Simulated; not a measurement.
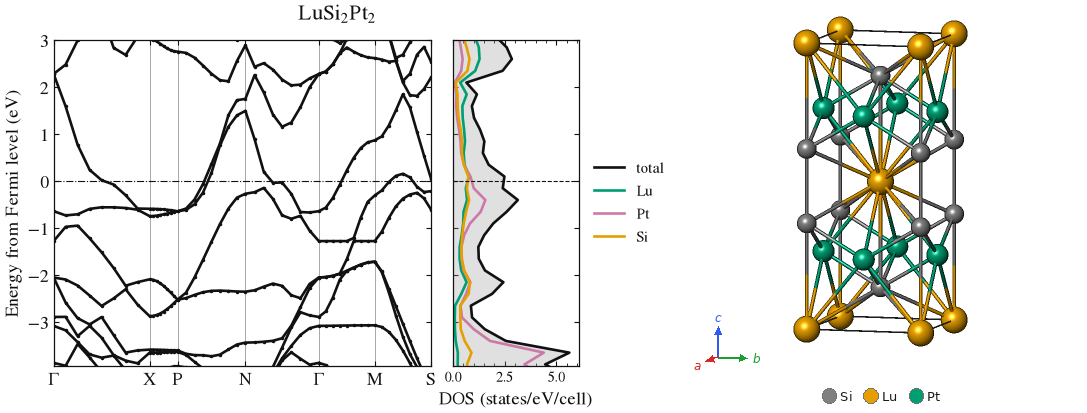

Band structure and density of states, beside the structure. Energies are counted from the Fermi level. The path runs straight from each named point to the next. The partial curves are projected on Löwdin-orthogonalised atomic shells.

System: LuSi₂Pt₂, space group I4/mmm (No. 139), 5 atoms in the cell.

```yaml
crystal:
  lattice:
    - [-2.02689, 2.02689, 4.91909]
    - [2.02689, -2.02689, 4.91909]
    - [2.02689, 2.02689, -4.91909]
  atoms:
    - { symbol: Si, position: [0.37000, 0.37000, 0.00000] }
    - { symbol: Si, position: [0.63000, 0.63000, 0.00000] }
    - { symbol: Lu, position: [0.00000, 0.00000, 0.00000] }
    - { symbol: Pt, position: [0.75000, 0.25000, 0.50000] }
    - { symbol: Pt, position: [0.25000, 0.75000, 0.50000] }
```

Level of theory: DFT with r2SCAN, PAW plane waves, no spin polarisation, 9×9×12 k mesh, 500 eV cutoff, Fermi-Dirac smearing of 0.1 eV.

### Does this material conduct, going by its bands?

A metal: 3 bands cross the Fermi level along this path.

### On which lines of the path do bands cross the Fermi level?

Bands cross the Fermi level on Γ–X, P–N, N–Γ, Γ–M and M–S, and not on X–P.

### What is the density of states at the Fermi level?

The density of states at the Fermi level is about 2.5 per eV and cell (mean within 0.25 eV), or 0.49 per atom.

### What carries the states at the Fermi level?

By projected weight, the states within 0.3 eV of the Fermi level are Pt (40 %), Si (30 %) and Lu (30 %).

### Which levels at Γ lie nearest to the Fermi level?

At Γ the nearest levels lie 0.64 eV below and 2.28 eV above the Fermi level.

The atoms aren't at rest in this cell (largest force 3.0 eV/Å), so the relaxed material can differ. The cell is at 13 GPa in this functional. Spin-orbit coupling is left out, which matters for Pt and Lu.

Timing: the run behind this (5 atoms in its input) took 2.2 min of wall time on one thread (processor not recorded). The program was a development build.
